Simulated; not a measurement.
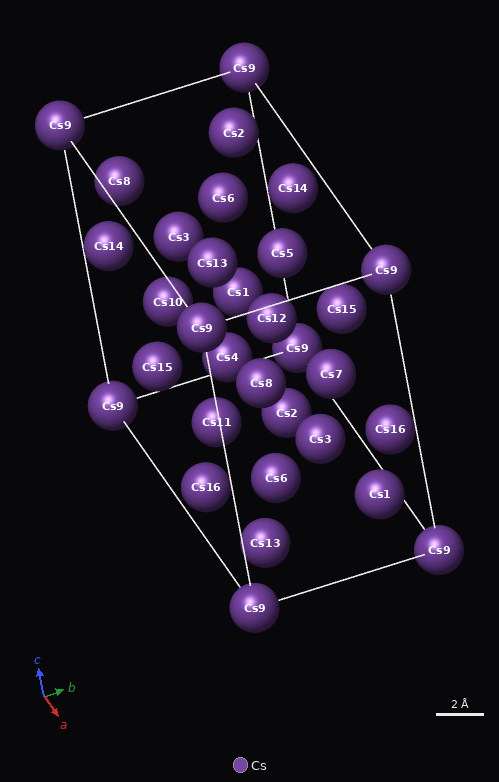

Fig. 1: The structure as given in the input (spheres-only view of the cell of the calculation, seen at an oblique angle; atoms are numbered from 1 in the order of the input).

## Single-point calculation of Cs

- system: Cs (16 atoms in the cell)
- method: DFT PBE, scalar-relativistic, plane waves, PAW, no spin polarisation

The structure derives from a Materials Project entry. It belongs to a series of runs on one base structure; here: the relaxed cell repeated 16 times, on the trajectory's mesh. Figures and captions count atoms from 1; the log counts them from 0 in places.

The input
```yaml
crystal:
  lattice:
    - [11.00030184, 0.0, 8.19447796]
    - [0.0, -11.00030184, -8.19447796]
    - [0.0, 11.00030184, -8.19447796]
  atoms:
    - { symbol: Cs, position: [0.0, 0.75, 0.25] }
    - { symbol: Cs, position: [0.25, 0.75, 0.0] }
    - { symbol: Cs, position: [0.0, 0.5, 0.5] }
    - { symbol: Cs, position: [0.25, 0.5, 0.25] }
    - { symbol: Cs, position: [0.5, 0.75, 0.75] }
    - { symbol: Cs, position: [0.5, 0.5, 0.0] }
    - { symbol: Cs, position: [0.75, 0.75, 0.5] }
    - { symbol: Cs, position: [0.0, 0.25, 0.75] }
    - { symbol: Cs, position: [0.0, 0.0, 0.0] }
    - { symbol: Cs, position: [0.25, 0.25, 0.5] }
    - { symbol: Cs, position: [0.5, 0.25, 0.25] }
    - { symbol: Cs, position: [0.75, 0.5, 0.75] }
    - { symbol: Cs, position: [0.75, 0.25, 0.0] }
    - { symbol: Cs, position: [0.25, 0.0, 0.75] }
    - { symbol: Cs, position: [0.5, 0.0, 0.5] }
    - { symbol: Cs, position: [0.75, 0.0, 0.25] }
  symmetry: { detect: false }
basis:
  ecutwfc: 420
kpoints:
  mp_grid: { grid: [2, 2, 2], shift: [0.5, 0.5, 0.5] }
hamiltonian:
  xc: pbe
scf:
  occupations: { method: gaussian, width: 0.1 }
output:
  forces: true
  stress: true
  eigenvalues: true
```

Launch command:
```bash
dft run input.yaml --threads 4 --pin off --max-ram 5120MiB --backend cpu --events-out ev --progress --plain --runs-dir out
```

Output
```
Engine: dft, aarch64-unknown-linux-gnu
Pseudopotentials: kind: paw
Pseudopotential: Cs, paw, valence charge 9, recommended cutoff 420 eV (normal), Cs.paw
Functional definition: PBE
  parameter kappa = 0.804
  parameter beta = 0.06672455060314922
  exchange = pbe_x(kappa = kappa, mu = beta*pi^2/3)
  correlation = pbe_c(beta = beta)
Crystal: 16 atoms, lattice volume = 1983.172 Å³
Basis set: ecut = 420 eV, 38675 PW (Γ), exchange–correlation on 192×192×192 points (8 copies of the dense FFT grid, shifted against one another)
Bands: 88, of which v1, the nominal top of the filled ones, is band 72 counted from 1 (71 counted from 0)
Symmetry: 1 space group operations
k-points: 4 of 8 (time reversal used)
Non-local potential: Cs, projectors of the file, l = 0: 3, l = 1: 2, l = 2: 2, l = 3: 2
PAW form: soft (Blöchl's): semilocal exchange-correlation on the pseudo side does not see the compensation charge
PAW one-centre angular grid: Cs, 194 points (default); XC on 64 Gauss nodes
Initial density: superposition of atomic densities (neutral atoms: chi_scale 0, normalization atom), corrected by the library's trained network
Initial wavefunctions: pseudopotential atomic-orbital guess
Functional: x = pbe(κ = 0.804, μ = 0.2195149727645171), c = pbe(β = 0.06672455060314922)
SCF iter   1: F=—  HF=-90732.158904 eV  |F-HF|=—  |Δ(HF+E_count)|=         —  Δρ=3.16e-4  dr2=2.11e-3  ethr=1.77e-3  ⟨swp⟩=8.2  Hψ=1394  notcnv=0
preconditioner: auto → Resta (q_TF=auto, 1.762 Å⁻¹)  ε∞=8.5  [insulator: Δε(μ)=0.190 eV  Ē_g=1.222 eV  σ=0.100 eV  W_gap=0.69  n_scr=184 (ndim 8)  ℏωp=3.3 eV  f_vac=0.000  D(μ)=22.84/eV (n_scr^D=86)  ε∞_Penn≈8.5]
SCF iter   2: F=—  HF=-90732.164325 eV  |F-HF|=—  |Δ(HF+E_count)|=   5.42e-3  Δρ=1.65e-4  dr2=7.49e-4  ethr=1.46e-6  ⟨swp⟩=5.2  Hψ=1063  notcnv=0
SCF iter   3: F=—  HF=-90732.165404 eV  |F-HF|=—  |Δ(HF+E_count)|=   1.08e-3  Δρ=4.83e-5  dr2=1.12e-4  ethr=5.20e-7  ⟨swp⟩=3.0  Hψ=646  notcnv=0
SCF iter   4: F=—  HF=-90732.165544 eV  |F-HF|=—  |Δ(HF+E_count)|=   1.40e-4  Δρ=1.63e-5  dr2=1.73e-5  ethr=7.78e-8  ⟨swp⟩=3.8  Hψ=615  notcnv=0
SCF iter   5: F=—  HF=-90732.165365 eV  |F-HF|=—  |Δ(HF+E_count)|=   1.79e-4  Δρ=5.29e-6  dr2=9.34e-7  ethr=1.20e-8  ⟨swp⟩=3.5  Hψ=682  notcnv=0
SCF iter   6: F=—  HF=-90732.165366 eV  |F-HF|=—  |Δ(HF+E_count)|=   9.71e-7  Δρ=1.99e-6  dr2=1.82e-7  ethr=6.48e-10  ⟨swp⟩=2.2  Hψ=394  notcnv=0
SCF iter   7: F=-90732.165366 eV  HF=-90732.165366 eV  |F-HF|=7.29e-9  |Δ(HF+E_count)|=   1.03e-7  Δρ=7.05e-7  dr2=2.82e-8  ethr=6.94e-11  ⟨swp⟩=30.8  Hψ=2315  notcnv=0
SCF 1 converged in 7 iterations: F = -90732.165366 eV  dr2 = 2.82e-8
  greatest PAW one-centre occupation: 0.930 electrons in one spin orbital (limit 2), on the Cs atom at site 0 (counted from 0), in its partial waves of l = 0
```

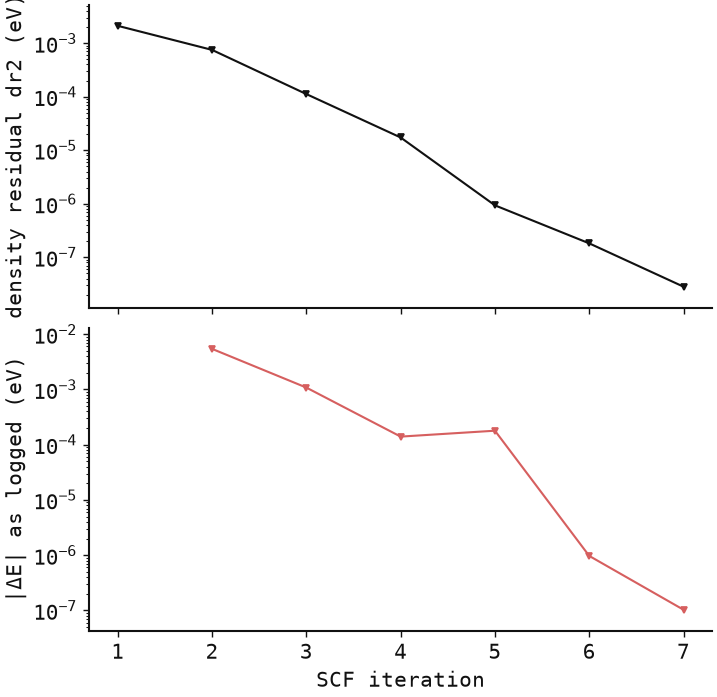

Fig. 2: Convergence of the self-consistent field: density residual dr2 and size of the energy change against the SCF iteration. The residual falls at every step.

```
SCF converged after 7 iterations
Free energy (F): -90732.165366 eV
Harris-Foulkes:  -90732.165366 eV  (|F-HF|=7.29e-9)
Internal energy: -90732.051655 eV  (E = F + TS)
E sigma→0 (E₀):  -90732.108510 eV
Entropy (-TS):   -0.113711 eV (-7.107 meV/atom)
Fermi energy:    1.896004 eV
--- Per-component energies (eV) ---
  E_band       = -1522.699037
  E_kinetic    = 2249.338955
  E_local      = -6522.800479  (includes V_loc(G=0)·N_el)
  E_nonlocal   = 483.239243
  E_hartree    = 2295.396185
  E_xc         = -2764.202894
  E_vxc        = -1990.252952  (∫ρ·V_xc dr)
  E_paw        = -81068.027577  (= ΣΔE_a)
  E_vpaw       = -333.008653  (= ΣTr[D̂ρ^β])
  E_aug_tail   = -0.000022  (compensation charges beyond the density's cutoff)
  E_ewald      = -5404.995067
  E_smearing   = -0.113711  (= −TS)
  E_closure    = -0.000000  (closes the sum)
  Σ components = -90732.165366   (vs F -90732.165366, Δ=0.00e0)
--- Forces (eV/Å), atoms counted from 1 ---
  atom   1  Cs     0.00000020     0.00000010    -0.00000028
  atom   2  Cs     0.00000011     0.00000056     0.00000097
  atom   3  Cs     0.00000103     0.00000020     0.00000034
  atom   4  Cs    -0.00000042     0.00000053     0.00000069
  atom   5  Cs    -0.00000023     0.00000039    -0.00000016
  atom   6  Cs    -0.00000104    -0.00000016     0.00000004
  atom   7  Cs     0.00000048    -0.00000062    -0.00000042
  atom   8  Cs     0.00000117     0.00000049     0.00000049
  atom   9  Cs     0.00000007    -0.00000085    -0.00000055
  atom  10  Cs    -0.00000040     0.00000005    -0.00000092
  atom  11  Cs    -0.00000104    -0.00000089     0.00000020
  atom  12  Cs     0.00000011     0.00000014    -0.00000029
  atom  13  Cs    -0.00000017     0.00000013     0.00000055
  atom  14  Cs    -0.00000021    -0.00000067    -0.00000062
  atom  15  Cs     0.00000031     0.00000030    -0.00000019
  atom  16  Cs     0.00000043     0.00000017     0.00000039
  max |Σ_I F_I| component: 3.97e-7 eV/Å
--- Stress (GPa, compression-positive) ---
       -0.100242      -0.000000      -0.000000
       -0.000000      -0.100241      -0.000000
       -0.000000      -0.000000      -0.152723
  P = ⅓ Tr σ = -0.1177 GPa (-1.177 kbar)
--- Band table (eV) ---
  k-point 0: bands = ["-21.9652", "-21.9652", "-21.9652", "-21.9652", "-21.9627", "-21.9627", "-21.9627", "-21.9627", "-21.9622", "-21.9622", "-21.9622", "-21.9622", "-21.9622", "-21.9622", "-21.9622", "-21.9622", "-8.8125", "-8.8125", "-8.8125", "-8.8125", "-8.8125", "-8.8125", "-8.8125", "-8.8125", "-8.8067", "-8.8067", "-8.8067", "-8.8067", "-8.7767", "-8.7767", "-8.7767", "-8.7767", "-8.7664", "-8.7664", "-8.7664", "-8.7664", "-8.7650", "-8.7650", "-8.7650", "-8.7650", "-8.7650", "-8.7650", "-8.7650", "-8.7650", "-8.7521", "-8.7521", "-8.7521", "-8.7521", "-8.7521", "-8.7521", "-8.7521", "-8.7521", "-8.7447", "-8.7447", "-8.7447", "-8.7447", "-8.7329", "-8.7329", "-8.7329", "-8.7329", "-8.7285", "-8.7285", "-8.7285", "-8.7285", "0.8934", "0.8934", "0.8934", "0.8934", "2.0488", "2.0488", "2.0488", "2.0488", "2.1470", "2.1470", "2.1470", "2.1470", "2.1470", "2.1470", "2.1470", "2.1470", "2.8623", "2.8623", "2.8623", "2.8623", "2.8623", "2.8623", "2.8623", "2.8623"]
  k-point 1: bands = ["-21.9664", "-21.9643", "-21.9643", "-21.9639", "-21.9639", "-21.9631", "-21.9630", "-21.9630", "-21.9630", "-21.9623", "-21.9622", "-21.9622", "-21.9621", "-21.9618", "-21.9618", "-21.9614", "-8.8162", "-8.8162", "-8.8162", "-8.8162", "-8.8136", "-8.8105", "-8.8097", "-8.8019", "-8.8019", "-8.7995", "-8.7995", "-8.7911", "-8.7911", "-8.7893", "-8.7893", "-8.7821", "-8.7821", "-8.7821", "-8.7821", "-8.7700", "-8.7675", "-8.7655", "-8.7648", "-8.7585", "-8.7534", "-8.7513", "-8.7513", "-8.7487", "-8.7487", "-8.7487", "-8.7487", "-8.7483", "-8.7483", "-8.7483", "-8.7483", "-8.7480", "-8.7480", "-8.7394", "-8.7394", "-8.7394", "-8.7394", "-8.7389", "-8.7372", "-8.7372", "-8.7367", "-8.7367", "-8.7304", "-8.7291", "0.5278", "1.2104", "1.2104", "1.2790", "1.2790", "1.7985", "1.7985", "1.7985", "1.7985", "1.8607", "2.3703", "2.3878", "2.3878", "2.4504", "2.4504", "2.4620", "2.8636", "2.8636", "2.8636", "2.8636", "2.9683", "3.0253", "3.0253", "3.0269"]
  k-point 2: bands = ["-21.9664", "-21.9643", "-21.9643", "-21.9639", "-21.9639", "-21.9631", "-21.9630", "-21.9630", "-21.9630", "-21.9623", "-21.9622", "-21.9622", "-21.9621", "-21.9618", "-21.9618", "-21.9614", "-8.8162", "-8.8162", "-8.8162", "-8.8162", "-8.8136", "-8.8105", "-8.8097", "-8.8019", "-8.8019", "-8.7995", "-8.7995", "-8.7911", "-8.7911", "-8.7893", "-8.7893", "-8.7821", "-8.7821", "-8.7821", "-8.7821", "-8.7700", "-8.7675", "-8.7655", "-8.7648", "-8.7585", "-8.7534", "-8.7513", "-8.7513", "-8.7487", "-8.7487", "-8.7487", "-8.7487", "-8.7483", "-8.7483", "-8.7483", "-8.7483", "-8.7480", "-8.7480", "-8.7394", "-8.7394", "-8.7394", "-8.7394", "-8.7389", "-8.7372", "-8.7372", "-8.7367", "-8.7367", "-8.7304", "-8.7291", "0.5278", "1.2104", "1.2104", "1.2790", "1.2790", "1.7985", "1.7985", "1.7985", "1.7985", "1.8607", "2.3703", "2.3878", "2.3878", "2.4504", "2.4504", "2.4620", "2.8636", "2.8636", "2.8636", "2.8636", "2.9683", "3.0253", "3.0253", "3.0269"]
  k-point 3: bands = ["-21.9666", "-21.9639", "-21.9639", "-21.9639", "-21.9639", "-21.9631", "-21.9631", "-21.9630", "-21.9630", "-21.9630", "-21.9622", "-21.9622", "-21.9622", "-21.9622", "-21.9613", "-21.9613", "-8.8191", "-8.8191", "-8.8191", "-8.8191", "-8.8160", "-8.8160", "-8.8059", "-8.7952", "-8.7952", "-8.7952", "-8.7952", "-8.7843", "-8.7842", "-8.7842", "-8.7842", "-8.7836", "-8.7836", "-8.7836", "-8.7836", "-8.7795", "-8.7795", "-8.7588", "-8.7588", "-8.7538", "-8.7538", "-8.7538", "-8.7538", "-8.7534", "-8.7534", "-8.7534", "-8.7534", "-8.7516", "-8.7516", "-8.7516", "-8.7516", "-8.7508", "-8.7508", "-8.7386", "-8.7379", "-8.7379", "-8.7379", "-8.7379", "-8.7338", "-8.7338", "-8.7338", "-8.7338", "-8.7280", "-8.7280", "0.5074", "1.2626", "1.2626", "1.2626", "1.2626", "1.7362", "1.8340", "1.8340", "1.8340", "1.8340", "2.3386", "2.3386", "2.3386", "2.3386", "2.4400", "2.4400", "2.8226", "2.8226", "2.8226", "2.8226", "3.0189", "3.0189", "3.0448", "3.0448"]
```

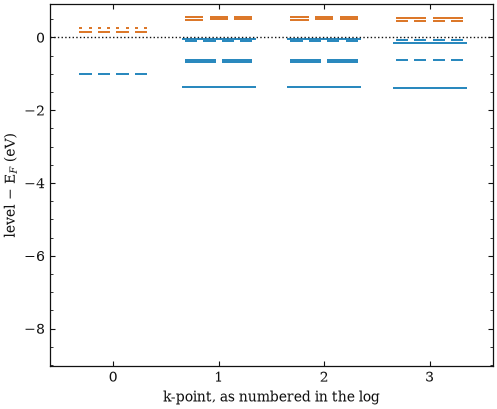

Fig. 3: Kohn–Sham levels near the Fermi level (dotted) at the few k-points that the log prints; levels within 0.02 eV of each other stand side by side. The system is metallic on the full mesh.

Results in brief

| quantity | value |
| --- | --- |
| outcome | converged |
| space group (tolerance 0.01 Å) | I4/mmm (139) |
| electrons treated | 144 |
| free energy | −90732.1654 eV |
| Fermi energy | 1.896 eV |
| gap on the k-point mesh | none (metallic) |
| pressure | −0.12 GPa |
| largest force (length of the vector) | under 0.001 eV/Å |
| hardware | 4 threads of Arm Neoverse V1, 24 GiB of memory available, shared host |
| wall time | 28 s (CPU time 1.7 min) |
| peak memory | 3.2 GiB |
